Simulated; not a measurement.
# GdCl₃: which moments are parallel?

GdCl₃, hexagonal, space group P6₃/m (No. 176). Collinear spins, LDA+U. Red arrows stand for moments up, blue ones for moments down; the arrows' direction in space is only a way to draw them. Other atoms are drawn small. Thin lines mark a cell that repeats in the calculation.

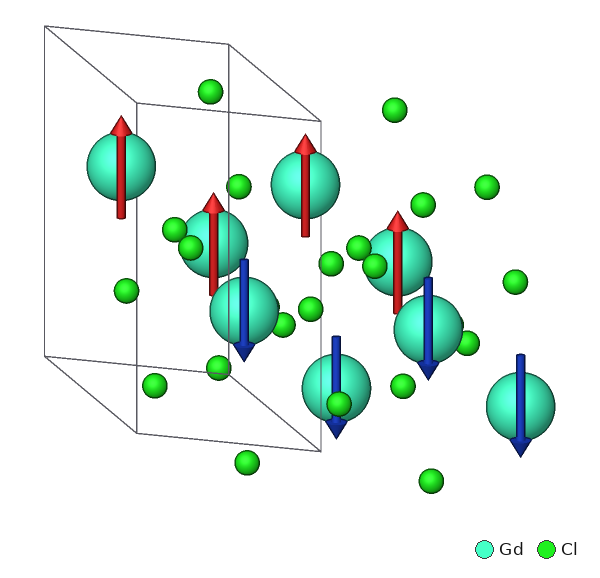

The Gd atoms carry 6.99 μB each, as the program attributes them to the atoms. Counted once each, as many moments point up as down, so the order is antiferromagnetic; the picture shows some atoms more than once. Seen from any one Gd atom, both Gd at 4.11 Å are parallel; all six Gd at 4.72 Å are antiparallel. One run doesn't tell whether another order has a lower energy.

Measured cost: 34 s on 4 threads of Arm Neoverse V1, shared host (SCF, LDA+U, spin-polarised, GdCl3, 8 atoms, k-mesh 6×6×8, cutoff 420 eV).
